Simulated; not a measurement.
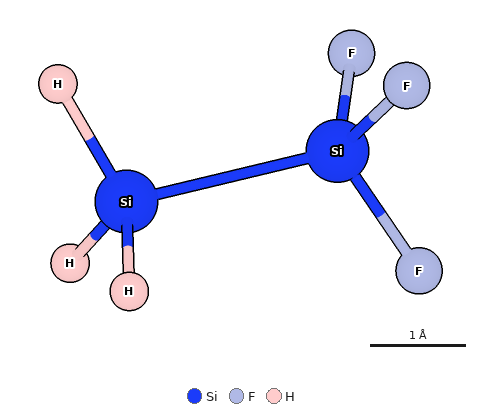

Figure 1. The starting structure (ball-and-stick view, seen at a tilt).

Run report: Si2H3F3, geometry relaxation

- system: Si2H3F3
- method: RKS PBE0-D4/def2-TZVP

Figures and captions count atoms from 1; the log counts them from 0 in places.

Input:
```yaml
crystal:
  periodic: [false, false, false]
  atoms:
    - {symbol: Si, position_ang: [-1.055247, -0.667458, 0.040596]}
    - {symbol: F, position_ang: [-0.078090, -1.892689, -0.291234]}
    - {symbol: F, position_ang: [-1.793641, -1.068592, 1.378381]}
    - {symbol: F, position_ang: [-2.137473, -0.668706, -1.110313]}
    - {symbol: Si, position_ang: [0.077176, 1.361803, 0.210278]}
    - {symbol: H, position_ang: [1.061827, 1.269416, 1.312152]}
    - {symbol: H, position_ang: [0.723624, 1.659061, -1.088134]}
    - {symbol: H, position_ang: [-0.953081, 2.385466, 0.521682]}
basis:
  gaussian: {orbitals: def2-TZVP}
hamiltonian: {xc: pbe0, dispersion: d4}
relax: {f_tol: 0.005, max_steps: 200}
```

Launch command:
```bash
dft run in.yaml --threads 8 --pin off --events-out ev --progress --plain --max-ram 19148MiB
```

Log:
```
Functional definition: PBE0
  name "PBE0"
  cite "Adamo & Barone, J. Chem. Phys. 110, 6158 (1999) doi:10.1063/1.478522"
  cite "Perdew, Burke & Ernzerhof, Phys. Rev. Lett. 77, 3865 (1996) doi:10.1103/PhysRevLett.77.3865"
  parent pbe
  parameter a = 0.25
  parameter kappa = 0.804
  parameter beta = 0.06672455060314922
  exchange = (1 - a)*pbe_x(kappa = kappa, mu = beta*pi^2/3) + a*exact_x
  correlation = pbe_c(beta = beta)
1136 factors; their error is unknown
mean field evaluation 1: about -23946.3865 eV, gradient 5.1e1 eV
mean field evaluation 2: about -23942.2013 eV, gradient 7.7e1 eV
mean field evaluation 4: about -23949.8497 eV, gradient 9.2e-1 eV
mean field evaluation 8: about -23949.8517 eV, gradient 1.0e-2 eV
mean field evaluation 16: about -23949.9505 eV, gradient 2.9e-5 eV
mean field -23949.95048357 eV, -880.1444464118 hartree, gradient 2.9e-5 eV, S^2 0.000000; 0 other end points of the search recorded, 0 dependent functions left out
the calculation of the forces begins
reference -23949.95051361 eV, -880.1444475156 hartree; 29, 29 occupied and 156, 156 virtual orbitals, 1136 factors
relax step   1: F+E_penalty+E_count = -23950.09454276 eV  Δ(F+E_penalty+E_count) = +0.000e0 eV  max|allowed force component| = 7.688e-1 eV/Å  Δτ_max = 0.0000 Å  (25 SCF iters, accepted)
these checks for a lower state are left out or cut short: starts, cluster_reference, orbital_swaps, neighbouring_geometries, increment
1136 factors; their error is unknown
mean field -23949.95968049 eV, -880.1447843922 hartree, gradient 2.4e-5 eV, S^2 0.000000; 0 other end points of the search recorded, 0 dependent functions left out
the calculation of the forces begins
reference -23949.95971054 eV, -880.1447854967 hartree; 29, 29 occupied and 156, 156 virtual orbitals, 1136 factors
relax step   2: F+E_penalty+E_count = -23950.10373634 eV  Δ(F+E_penalty+E_count) = -9.194e-3 eV  max|allowed force component| = 4.430e-1 eV/Å  Δτ_max = 0.0338 Å  (29 SCF iters, accepted)
these checks for a lower state are left out or cut short: starts, cluster_reference, orbital_swaps, neighbouring_geometries, increment
1136 factors; their error is unknown
mean field -23949.96467179 eV, -880.1449678191 hartree, gradient 2.5e-5 eV, S^2 0.000000; 0 other end points of the search recorded, 0 dependent functions left out
the calculation of the forces begins
reference -23949.96470179 eV, -880.1449689216 hartree; 29, 29 occupied and 156, 156 virtual orbitals, 1136 factors
relax step   3: F+E_penalty+E_count = -23950.10910278 eV  Δ(F+E_penalty+E_count) = -5.366e-3 eV  max|allowed force component| = 6.899e-2 eV/Å  Δτ_max = 0.0478 Å  (28 SCF iters, accepted)
these checks for a lower state are left out or cut short: starts, cluster_reference, orbital_swaps, neighbouring_geometries, increment
1136 factors; their error is unknown
mean field evaluation 32: about -23949.8660 eV, gradient 4.4e-4 eV
mean field -23949.96540270 eV, -880.1449946797 hartree, gradient 2.6e-5 eV, S^2 0.000000; 0 other end points of the search recorded, 0 dependent functions left out
the calculation of the forces begins
reference -23949.96543270 eV, -880.1449957820 hartree; 29, 29 occupied and 156, 156 virtual orbitals, 1136 factors
relax step   4: F+E_penalty+E_count = -23950.10966868 eV  Δ(F+E_penalty+E_count) = -5.659e-4 eV  max|allowed force component| = 2.227e-2 eV/Å  Δτ_max = 0.0095 Å  (28 SCF iters, accepted)
these checks for a lower state are left out or cut short: starts, cluster_reference, orbital_swaps, neighbouring_geometries, increment
1136 factors; their error is unknown
mean field -23949.96546028 eV, -880.1449967956 hartree, gradient 9.9e-6 eV, S^2 0.000000; 0 other end points of the search recorded, 0 dependent functions left out
the calculation of the forces begins
reference -23949.96549028 eV, -880.1449978983 hartree; 29, 29 occupied and 156, 156 virtual orbitals, 1136 factors
relax step   5: F+E_penalty+E_count = -23950.10972041 eV  Δ(F+E_penalty+E_count) = -5.173e-5 eV  max|allowed force component| = 1.200e-3 eV/Å  Δτ_max = 0.0022 Å  (23 SCF iters, accepted)
```

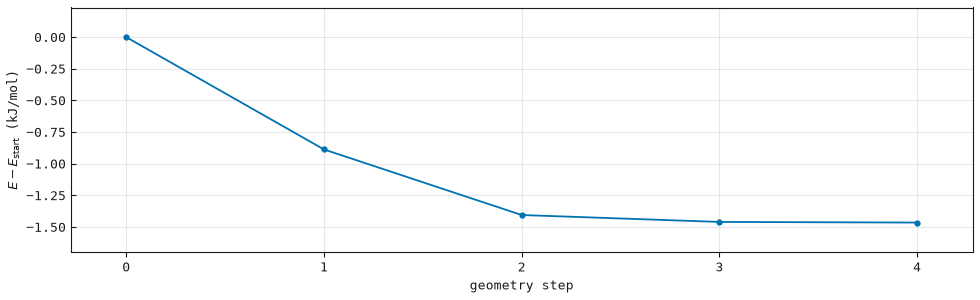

Figure 2. Progress of the relaxation, step by step (the first geometry is step 0 here and step 1 in the log).

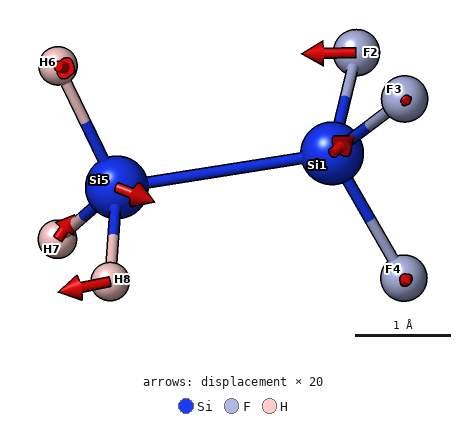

Figure 3. The starting structure with the displacements as red arrows, magnified 20 times (ball-and-stick view, seen at a tilt). The two geometries are laid on each other by the best rigid fit. The energy falls by 1.46 kJ/mol in 4 geometry steps. Largest force component: 0.77 eV/Å at the start, 0.0012 eV/Å at the end. The largest move after the best rigid fit is that of F2, 0.029 Å. By element the largest moves are F 0.029 Å, H 0.029 Å, Si 0.024 Å. Among the contacts that change: Si1–F2 1.602 → 1.582 Å. Among the angles that change: Si1–Si5–H8 106.2° → 108.7°. (Atoms are counted from 1 in the order of the input.)

```
1136 factors; their error is unknown
mean field -23949.96546028 eV, -880.1449967956 hartree, gradient 1.0e-5 eV, S^2 0.000000; 1 other end points of the search recorded, 0 dependent functions left out
the calculation of the forces begins
reference -23949.96549028 eV, -880.1449978983 hartree; 29, 29 occupied and 156, 156 virtual orbitals, 1136 factors
Total energy: -23950.10975041 eV, -880.1502993603 hartree
Atom 0 at    -1.052886    -0.685818     0.037343 Å, force    -0.000592    -0.000470     0.000007 eV/Å
Atom 1 at    -0.058284    -1.870776    -0.291521 Å, force     0.001200     0.000591    -0.000140 eV/Å
Atom 2 at    -1.798429    -1.068149     1.378814 Å, force    -0.000466     0.000232     0.000064 eV/Å
Atom 3 at    -2.143474    -0.667583    -1.108014 Å, force    -0.000487     0.000259     0.000235 eV/Å
Atom 4 at     0.054736     1.354490     0.212313 Å, force    -0.000613    -0.000693    -0.000044 eV/Å
Atom 5 at     1.058569     1.259843     1.301032 Å, force     0.000626    -0.000000    -0.000470 eV/Å
Atom 6 at     0.724673     1.645233    -1.079429 Å, force     0.000831    -0.000159     0.000297 eV/Å
Atom 7 at    -0.939810     2.411060     0.522869 Å, force    -0.000499     0.000241     0.000051 eV/Å
Dipole moment:     0.205993     0.379080     0.032480 e Å
```

Trajectory as extended XYZ (Å, eV, eV/Å), 5 frames, from step=1 to step=5:
```
8
Properties=species:S:1:pos:R:3:forces:R:3 step=1 energy=-23950.09454
Si   -1.0552   -0.6675    0.0406    0.4754  -0.7688  -0.1894
F    -0.0781   -1.8927   -0.2912   -0.2752   0.5346   0.1237
F    -1.7936   -1.0686    1.3784   -0.0594   0.1053   0.0762
F    -2.1375   -0.6687   -1.1103   -0.0730   0.1210  -0.0214
Si    0.0772    1.3618    0.2103   -0.2448  -0.0475   0.0273
H     1.0618    1.2694    1.3122    0.0601   0.0072  -0.0019
H     0.7236    1.6591   -1.0881    0.0588   0.0088  -0.0126
H    -0.9531    2.3855    0.5217    0.0581   0.0394  -0.0020
8
Properties=species:S:1:pos:R:3:forces:R:3 step=2 energy=-23950.10374
Si   -1.0457   -0.6854    0.0364    0.2187  -0.4430  -0.1012
F    -0.0781   -1.9093   -0.2941   -0.1871   0.4150   0.0923
F    -1.7871   -1.0634    1.3802   -0.0383   0.0282   0.0339
F    -2.1316   -0.6629   -1.1120   -0.0445   0.0358  -0.0120
Si    0.0536    1.3593    0.2132    0.0151   0.0115  -0.0002
H     1.0554    1.2685    1.3020    0.0222  -0.0034   0.0158
H     0.7203    1.6545   -1.0773    0.0171   0.0025  -0.0215
H    -0.9418    2.4171    0.5251   -0.0033  -0.0466  -0.0072
8
Properties=species:S:1:pos:R:3:forces:R:3 step=3 energy=-23950.10910
Si   -1.0517   -0.6848    0.0373    0.0465   0.0690   0.0047
F    -0.0551   -1.8675   -0.2910   -0.0102  -0.0327  -0.0040
F    -1.7951   -1.0601    1.3810   -0.0255  -0.0346   0.0084
F    -2.1399   -0.6594   -1.1090   -0.0284  -0.0314  -0.0114
Si    0.0544    1.3535    0.2122   -0.0034  -0.0116  -0.0014
H     1.0579    1.2534    1.3017   -0.0059   0.0207  -0.0108
H     0.7228    1.6396   -1.0822   -0.0018   0.0161   0.0180
H    -0.9482    2.4036    0.5233    0.0288   0.0045  -0.0035
8
Properties=species:S:1:pos:R:3:forces:R:3 step=4 energy=-23950.10967
Si   -1.0540   -0.6862    0.0375    0.0223  -0.0025  -0.0035
F    -0.0591   -1.8712   -0.2910   -0.0068   0.0026   0.0013
F    -1.7978   -1.0675    1.3802   -0.0082  -0.0008  -0.0108
F    -2.1426   -0.6667   -1.1098   -0.0052  -0.0045   0.0119
Si    0.0546    1.3532    0.2121    0.0016   0.0159   0.0024
H     1.0596    1.2608    1.3001   -0.0034  -0.0041   0.0004
H     0.7252    1.6464   -1.0789   -0.0035  -0.0040  -0.0007
H    -0.9407    2.4094    0.5232    0.0032  -0.0026  -0.0010
8
Properties=species:S:1:pos:R:3:forces:R:3 step=5 energy=-23950.10972
Si   -1.0529   -0.6858    0.0373   -0.0006  -0.0005   0.0000
F    -0.0583   -1.8708   -0.2915    0.0012   0.0006  -0.0001
F    -1.7984   -1.0681    1.3788   -0.0005   0.0002   0.0001
F    -2.1435   -0.6676   -1.1080   -0.0005   0.0003   0.0002
Si    0.0547    1.3545    0.2123   -0.0006  -0.0007   0.0000
H     1.0586    1.2598    1.3010    0.0006   0.0000  -0.0005
H     0.7247    1.6452   -1.0794    0.0008  -0.0002   0.0003
H    -0.9398    2.4111    0.5229   -0.0005   0.0002   0.0001
```

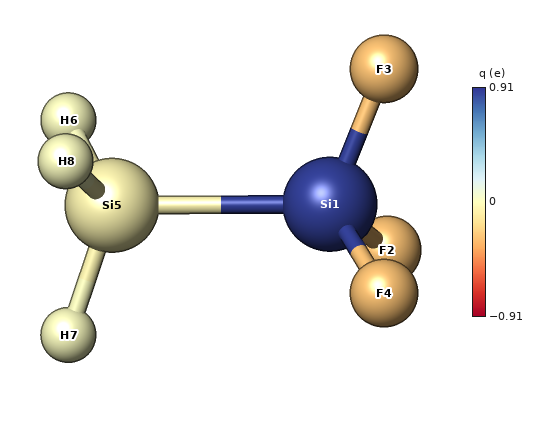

Figure 4. Mulliken charges, as the colour of each atom (ball-and-stick view, seen at a tilt; atoms are numbered from 1 in the order of the input; Mulliken charges depend strongly on the basis). By element: Si −0.05 to +0.87, F −0.28 and H +0.01 e.

Results in brief:

- outcome: converged
- total energy: −23950.1098 eV
- mean-field energy: −23949.9655 eV
- dispersion energy: −0.1443 eV
- SCF solution under orbital rotations: stable
- largest force (length of the vector) at the end: 0.001 eV/Å
- dipole moment: 2.08 D
- hardware: 8 threads of Arm Neoverse N1, 23 GiB of memory available, shared host
- wall time: 13 s (CPU time 85 s)
- peak memory: 0.53 GiB
